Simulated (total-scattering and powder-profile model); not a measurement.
# Distances between atoms in TiO₂: the function G(r)

Anatase (TiO₂) (space group I4₁/amd, No. 141), with a = 3.784 Å and c = 9.515 Å. G(r) = 4πr(ρ(r) − ρ₀) was simulated for X-rays from the atoms' positions and thermal motion, cut at Q = 24 Å⁻¹ as a measurement would be.

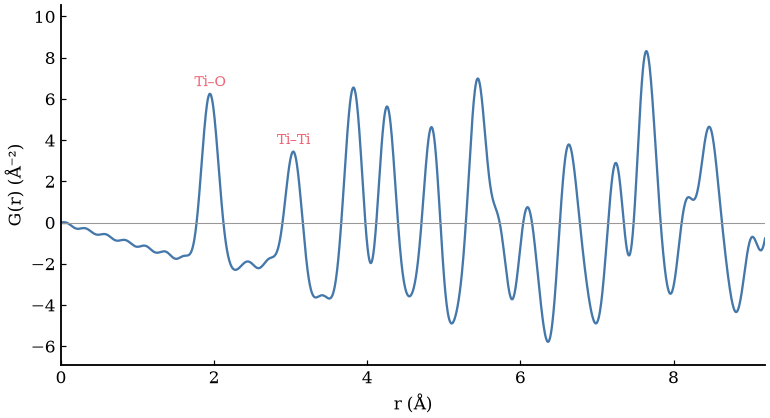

The first peak, at 1.94 Å, comes from Ti–O pairs: in the structure Ti has six O neighbours at 1.93 to 1.98 Å. Next come O–O pairs at 2.47 Å. Below the first distance there are no pairs, so G(r) falls along −4πρ₀r, here with ρ₀ = 0.088 atoms/Å³; the ripples on that line and between the peaks come from the cut at Q = 24 Å⁻¹. With X-rays a pair counts by the product of its electrons: Ti–Ti weighs 7.6 times as much as O–O.

| pair | distance (Å) | neighbours per first atom |
| --- | --- | --- |
| Ti–O | 1.93 to 1.98 | 6 |
| O–O | 2.47 | 2 |
| O–O | 2.79 | 4 |
| O–O | 3.04 | 4 |
| Ti–Ti | 3.04 | 4 |
| O–O | 3.70 to 3.78 | 6 |
| Ti–Ti | 3.78 | 4 |
